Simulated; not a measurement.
## F_O in Al2O3 (R-3c): charge-transition levels and formation energies

Charge states of F_O in Al2O3 (R-3c), set against the band edges. Model: a cell of 80 host atoms with 1 O taken out and 1 F put in.

Main program and level: unnamed code; place-levels on PBEsol runs: charge-transition levels and formation energies with image-charge correction and potential alignment at the atomic sites; PAW set soft_1.

The experiments to compare with:

“Multi-petahertz electron interference in Cr:Al2O3 solid-state material” (2018, pmc:5906618) quotes from earlier work for Al2O3, alpha (corundum) (high-purity reference sample): band gap (optical band gap of host from absorption) 8.7 eV [literature value quoted for a high-purity sample; optical absorption edge, temperature …].

## 1. The structure

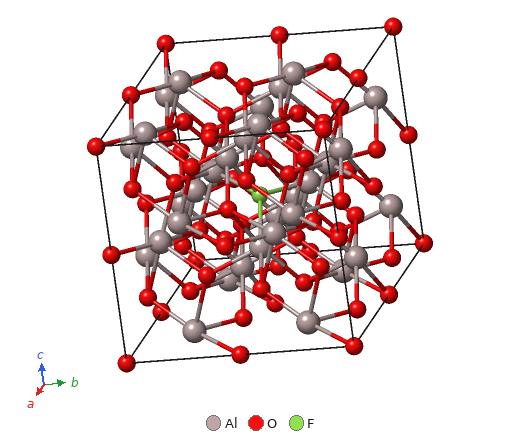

Start, viewed slightly off an axis; aluminium light grey, oxygen red, fluorine green. Bonds to atoms that aren't drawn are left out. Some periodic images of atoms are drawn too.

The cell holds 80 atoms: 32 Al, 47 O and 1 F. Cell: a = 10.278 Å, b = 10.278 Å, c = 10.278 Å, α = 55.3°, β = 55.3°, γ = 55.3°. It derives from Al2O3 (space group R-3c). Nearest the centre at fractional (0.625, 0.278, 0.472): F49 at 0.00 Å, Al2 at 1.86 Å, Al41 at 1.86 Å, Al53 at 1.97 Å, Al54 at 1.97 Å, O16 at 2.53 Å, O80 at 2.53 Å, O58 at 2.62 Å.

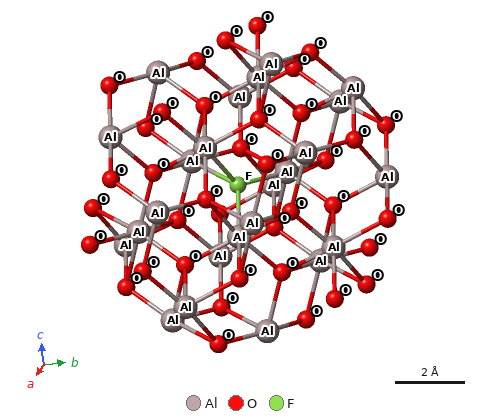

The atoms within 5 Å of the centre.

Structure file:

```xyz
80
Lattice="4.7733 2.7559 8.6752 -4.7733 2.7559 8.6752 0.0000 -5.5117 8.6752" Properties=species:S:1:pos:R:3 pbc="T T T"
Al    0.0000    0.0000    8.4317
Al    0.0000    0.0000   11.0876
Al    0.0000    0.0000    1.9253
Al    0.0000    0.0000    4.5811
O     0.9268   -1.3779    5.4220
O     1.6567    0.1137    7.5908
O    -1.6567   -0.1137    5.4220
O     0.7299    1.4916    5.4220
O    -0.7299   -1.4916    7.5908
O    -0.9268    1.3779    7.5908
Al    0.0000   -2.7559   12.7694
Al    0.0000   -2.7559   15.4252
Al    0.0000   -2.7559    6.2629
Al    0.0000   -2.7559    8.9188
O     0.9268   -4.1338    9.7597
O     1.6567   -2.6422   11.9285
O    -1.6567   -2.8696    9.7597
O     0.7299   -1.2642    9.7597
O    -0.7299   -4.2475   11.9285
O    -0.9268   -1.3779   11.9285
Al   -2.3867    1.3779   12.7694
Al   -2.3867    1.3779   15.4252
Al   -2.3867    1.3779    6.2629
Al   -2.3867    1.3779    8.9188
O    -1.4598    0.0000    9.7597
O    -0.7299    1.4916   11.9285
O    -4.0434    1.2642    9.7597
O    -1.6567    2.8696    9.7597
O    -3.1166   -0.1137   11.9285
O    -3.3135    2.7559   11.9285
Al   -2.3867   -1.3779   17.1070
Al   -2.3867   -1.3779   19.7628
Al   -2.3867   -1.3779   10.6005
Al   -2.3867   -1.3779   13.2564
O    -1.4598   -2.7559   14.0973
O    -0.7299   -1.2642   16.2661
O    -4.0434   -1.4916   14.0973
O    -1.6567    0.1137   14.0973
O    -3.1166   -2.8696   16.2661
O    -3.3135    0.0000   16.2661
Al    2.3867    1.3779   12.7694
Al    2.3867    1.3779   15.4252
Al    2.3867    1.3779    6.2629
Al    2.3867    1.3779    8.9188
O     3.3135    0.0000    9.7597
O     4.0434    1.4916   11.9285
O     0.7299    1.2642    9.7597
O     3.1166    2.8696    9.7597
F     1.6567   -0.1137   11.9285
O     1.4598    2.7559   11.9285
Al    2.3867   -1.3779   17.1070
Al    2.3867   -1.3779   19.7628
Al    2.3867   -1.3779   10.6005
Al    2.3867   -1.3779   13.2564
O     3.3135   -2.7559   14.0973
O     4.0434   -1.2642   16.2661
O     0.7299   -1.4916   14.0973
O     3.1166    0.1137   14.0973
O     1.6567   -2.8696   16.2661
O     1.4598    0.0000   16.2661
Al    0.0000    2.7559   17.1070
Al    0.0000    2.7559   19.7628
Al    0.0000    2.7559   10.6005
Al    0.0000    2.7559   13.2564
O     0.9268    1.3779   14.0973
O     1.6567    2.8696   16.2661
O    -1.6567    2.6422   14.0973
O     0.7299    4.2475   14.0973
O    -0.7299    1.2642   16.2661
O    -0.9268    4.1338   16.2661
Al    0.0000    0.0000   21.4446
Al    0.0000    0.0000   24.1004
Al    0.0000    0.0000   14.9382
Al    0.0000    0.0000   17.5940
O     0.9268   -1.3779   18.4349
O     1.6567    0.1137   20.6037
O    -1.6567   -0.1137   18.4349
O     0.7299    1.4916   18.4349
O    -0.7299   -1.4916   20.6037
O    -0.9268    1.3779   20.6037
```

The host's dielectric constants go in as inputs: (3.29, 3.29, 3.26) for the electrons alone, (9.66, 9.66, 11.75) with the ions, from a response run on this crystal (DFPT, PBEsol) at that run's own cell.

The cell's shortest repeat is 9.5 Å.

## 2. The runs of each charge state

Levels follow from differences of total energies between charge states, each relaxed by itself.

Random displacements of about 0.05 Å break the site symmetry at the start, so that the relaxation can reach a distorted minimum if there is one. Forces are taken at one point at (¼, ¼, ¼). The cell holds 1 electron more than the neutral one, with a uniform background that keeps it neutral on the whole.

The sampling was tested on the host first: at the k-points planned (1x1x1 shifted 0.25 0.25 0.25) its energy lies 0.004 eV an atom from the dense-mesh value, under the bound of 0.02 eV set for this test; that bounds the host's error, not the defect's.

One of the inputs; charge, spin and start change from state to state.

File qm1.relax/input.yaml:

```yaml
crystal:
  lattice:
    - [2.38665266, 1.37793456, 4.33762254]
    - [-2.38665266, 1.37793456, 4.33762254]
    - [0.0, -2.75586912, 4.33762254]
  atoms:
    - { symbol: Al, position: [0.6479532, 0.6479532, 0.6479532] }
    - { symbol: Al, position: [0.8520468, 0.8520468, 0.8520468] }
    - { symbol: Al, position: [0.1479532, 0.1479532, 0.1479532] }
    - { symbol: Al, position: [0.3520468, 0.3520468, 0.3520468] }
    - { symbol: O, position: [0.44416831, 0.05583169, 0.75] }
    - { symbol: O, position: [0.94416831, 0.25, 0.55583169] }
    - { symbol: O, position: [0.05583169, 0.75, 0.44416831] }
    - { symbol: O, position: [0.75, 0.44416831, 0.05583169] }
    - { symbol: O, position: [0.25, 0.55583169, 0.94416831] }
    - { symbol: O, position: [0.55583169, 0.94416831, 0.25] }
  supercell: [2, 2, 2]
  defects: [{ substitution: { at: 48, symbol: F } }]
total_charge: -1
basis:
  ecutwfc: 420
  xc_grid: 2
hamiltonian:
  xc: pbesol
  pseudopotentials: { kind: paw, paw: { folder: soft_1 }, xc_functional: pbe }
kpoints:
  mp_grid: { grid: [1, 1, 1], shift: [0.25, 0.25, 0.25] }
scf:
  occupations: { method: fixed }
  max_iter: 100
output:
  forces: true
  charged_corrections: { epsilon: [3.29, 3.29, 3.26], static_epsilon: [9.66, 9.66, 11.75] }
relax:
  f_tol: 0.02
  max_steps: 80
  random_displacement: { amplitude: 0.05, seed: 6392 }
checkpoint:
  write: "../qm1.relax.run"
  compress: false
  write_wavefunctions: true
  write_every: 100000
```

Launch:

```sh
$ dft run input.yaml --threads 4 --pin off --max-ram 7536MiB --backend cpu --events-out ev --progress --plain --runs-dir out
```

The relaxed structure is kept and the sampling changed to a 2×2×2 shifted mesh.

The run of this state that the levels use, under PBEsol:

File qm1.point/input.yaml:

```yaml
crystal:
  checkpoint: "../qm1.relax.run"
  host: checkpoint
total_charge: -1
basis:
  ecutwfc: 420
  xc_grid: 2
hamiltonian:
  xc: pbesol
  pseudopotentials: { kind: paw, paw: { folder: soft_1 }, xc_functional: pbe }
kpoints:
  mp_grid: { grid: [2, 2, 2], shift: [0.5, 0.5, 0.5] }
scf:
  occupations: { method: fermi_dirac, width: 0.01 }
  max_iter: 100
output:
  forces: true
  eigenvalues: true
  charged_corrections:
    epsilon: [3.29, 3.29, 3.26]
    static_epsilon: [9.66, 9.66, 11.75]
    defect_position: [0.625, 0.277916, 0.472084]
  eigenstates: { localisation: true }
  populations: true
  band_densities: [{ bands: [v1, v1] }, { bands: [c1, c1] }]
  write_density: true
  write_potential: true
  volumetric_format: npy
checkpoint:
  read: "../qm1.relax.run"
  write: "../qm1.point.run"
  compress: false
  write_wavefunctions: false
  write_every: 100000
```

Relaxations under PBEsol at one point at (¼, ¼, ¼); times on 4 threads of Intel Xeon Platinum 8175M at 2.50GHz (Skylake/Cascade Lake), shared host:

```
charge  moment (μB)  occupations    outcome  steps  largest displacement against the far atoms (Å)     time
    −1            0        fixed  converged      5                                            0.15     57 s
     0            1        fixed  converged      5                                            0.14  2.1 min
    +1            0        fixed  converged      5                                            0.14     60 s
```

Single points under PBEsol at a 2×2×2 shifted mesh; times on 4 threads of Intel Xeon Platinum 8175M at 2.50GHz (Skylake/Cascade Lake), shared host:

```
charge  moment (μB)  occupations    outcome     time
    −1            0  fermi-dirac  converged     56 s
     0            1  fermi-dirac  converged  3.1 min
    +1            0  fermi-dirac  converged     65 s
```

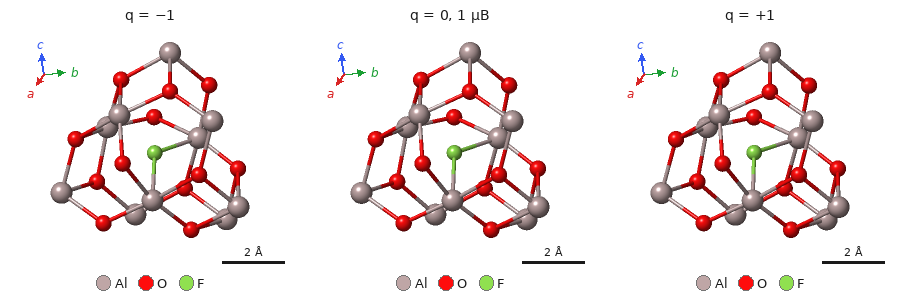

The structures near the centre after relaxation with PBEsol, by charge.

Distances (Å) from F49 to the nearest atoms after relaxation with PBEsol:

```
charge  moment (μB)       1.       2.       3.       4.      5.      6.
    −1            0  Al 1.93  Al 1.93  Al 2.19  Al 2.19  O 2.61  O 2.61
     0            1  Al 1.94  Al 1.94  Al 2.19  Al 2.19  O 2.59  O 2.59
    +1            0  Al 1.94  Al 1.94  Al 2.18  Al 2.18  O 2.58  O 2.58
```

## 3. place-levels, PBEsol

A charged cell interacts with its images and the background, and its potential has another zero than the host's. place-levels removes the first by a point-charge model, screened by the static dielectric constant since the ions have relaxed around the charge, and the second by comparing potentials at atoms far from the defect.

The host is a run of the defect-free crystal in the same cutoffs, grids and k-points, so that basis and sampling errors cancel in part in the differences. The host is run in a cell of 10 atoms on a matching mesh. Its band edges are searched through the zone by a band path, so the gap is smaller than, or equal to, that on the mesh. Chemical potentials are energies per atom of O (O2 molecule) and F (F2 molecule), run with the same functional and cutoff.

File levels.point.yaml:

```yaml
host:
  run: host.point.run
states: [qm1.point.run, q0_M1.point.run, qp1.point.run]
geometry_from:
  qm1.point.run: qm1.relax.run
  q0_M1.point.run: q0_M1.relax.run
  qp1.point.run: qp1.relax.run
  host.point.run: host.relax.run
chemical_potentials:
  O:
    energy: -558.291301
    dataset: <sha256 of the dataset>
  F:
    energy: -797.650638
    dataset: "<sha256 of the dataset>"
epsilon: [3.29, 3.29, 3.26]
static_epsilon: [9.66, 9.66, 11.75]
vertical:
  - { from: qm1.point.run, to: qm1.point_neutral.run }
  - { from: qp1.point.run, to: qp1.point_neutral.run }
```

Launch:

```sh
$ dft place-levels levels.point.yaml -- --threads 4 --pin off --max-ram 7536MiB
```

Numbers of over 12 decimals in the logs are rounded to 6 here.

Output:

```text
[... repeated set-up lines and file paths are left out, and long positions are rounded to six places ...]
(+1/0) 6.051 eV above the valence edge (+6.593 eV without the band-filling correction), in the conduction band; not on the lower envelope
(0/-1) 6.038 eV above the valence edge (+6.926 eV without the band-filling correction), 0.000 eV under the conduction edge; not on the lower envelope
(+1/-1) 6.044 eV above the valence edge (+6.759 eV without the band-filling correction), in the conduction band: charges between them are lowest nowhere
formation energy of charge +1: -2.221 eV with the Fermi level at the valence edge
formation energy of charge 0: +3.830 eV with the Fermi level at the valence edge
formation energy of charge -1: +9.868 eV with the Fermi level at the valence edge
vertical -1 to 0: no energy, since no alignment is typed
  the change from vertical[0].from (qm1.point.run) to vertical[0].to (qm1.point_neutral.run): by its potential at epsilon [3.29, 3.29, 3.26] it stands at 0.625 0.224 0.526, with an rms radius of about 4.6 Å (2.7 2.6 2.6 Å across the planes of the cell's [...]
vertical +1 to 0: no energy, since no alignment is typed
  the change from vertical[1].from (qp1.point.run) to vertical[1].to (qp1.point_neutral.run): by its potential at epsilon [3.29, 3.29, 3.26] it stands at 0.625 0.232 0.518, with an rms radius of about 4.3 Å (2.5 2.4 2.4 Å across the planes of the cell's [...]
  edges by pbesol, gap 6.038 eV; the host is sampled to repeats of 19.09 Å
  the defect's cells are sampled to repeats of 19.09 Å, like sampling
  charge +1: -44080.2490 eV with its correction of +0.222 eV, at epsilon [9.66, 9.66, 11.75], aligned at sites: -0.0068 eV, mean over 29 atomic sites at or beyond 4.77 Å from the defect at [0.6250, 0.2779, 0.4721], with +0.000000 for the charge's moments and [...]
  charge 0: +0.000 eV for its dipole among its images, +0.000 omitted
  charge -1: -44051.7201 eV with its correction of +0.100 eV, at epsilon [9.66, 9.66, 11.75], aligned at sites: +0.1285 eV, mean over 29 atomic sites at or beyond 4.77 Å from the defect at [0.6250, 0.2779, 0.4721], with +0.000000 for the charge's moments and [...]
  of states[2] (qp1.point.run): it parts from the run at its places by a charge that spreads by about 2.5 Å along one vector (1.4 Å or more is wide), by its potential at epsilon [3.29, 3.29, 3.26], taken for that of held ions (one typed too small widens it), [...]
  of states[1] (q0_M1.point.run): a band-filling correction moves a carrier to the host's band edge, which changes its energy by -0.542 eV; [...]
  of states[0] (qm1.point.run): how wide its charge is, is not read beside other atoms or cores, and a band state would take no correction. [...]
  of vertical[0].from (qm1.point.run): it parts from the run at its places by a charge that spreads by about 2.7 Å along one vector (1.4 Å or more is wide), by its potential at epsilon [3.29, 3.29, 3.26], taken for that of held ions (one typed too small [...]
  of vertical[0].to (qm1.point_neutral.run): its moments are held at its close (magnetization.spin_locking), by a field of 0.388 eV a Bohr magneton, and its energy and levels are of the state that this holds: a run that lets them go can end lower
  of vertical[1].from (qp1.point.run): it parts from the run at its places by a charge that spreads by about 2.5 Å along one vector (1.4 Å or more is wide), by its potential at epsilon [3.29, 3.29, 3.26], taken for that of held ions (one typed too small [...]
  of vertical[1].to (qp1.point_neutral.run): its moments are held at its close (magnetization.spin_locking), by a field of 0.408 eV a Bohr magneton, and its energy and levels are of the state that this holds: a run that lets them go can end lower
```

The job ended after 0.78 s (4 threads of Intel Xeon Platinum 8175M at 2.50GHz (Skylake/Cascade Lake), shared host).

[end of part 1 of 2]

[Logs are printed without paths, hosts, clocks, repeated set-up lines and the standing remarks that a program may print on its own settings, such as how far it seeks lower states.]

[Hosts, paths, dates, database ids (printed as entryN), source tags and the programs' standing remarks are cut or masked in the printed files.]

[Where a table of states has a column of steps, it counts the stored structures, which are thinned; the runs took as many ionic steps or more.]

[A defect's name tells the site on which it was built; relaxed atoms can leave that site.]

[For some hosts the program warned that the k-mesh of the response run may be too coarse for force constants and the static dielectric constant; such warnings are not shown here.]
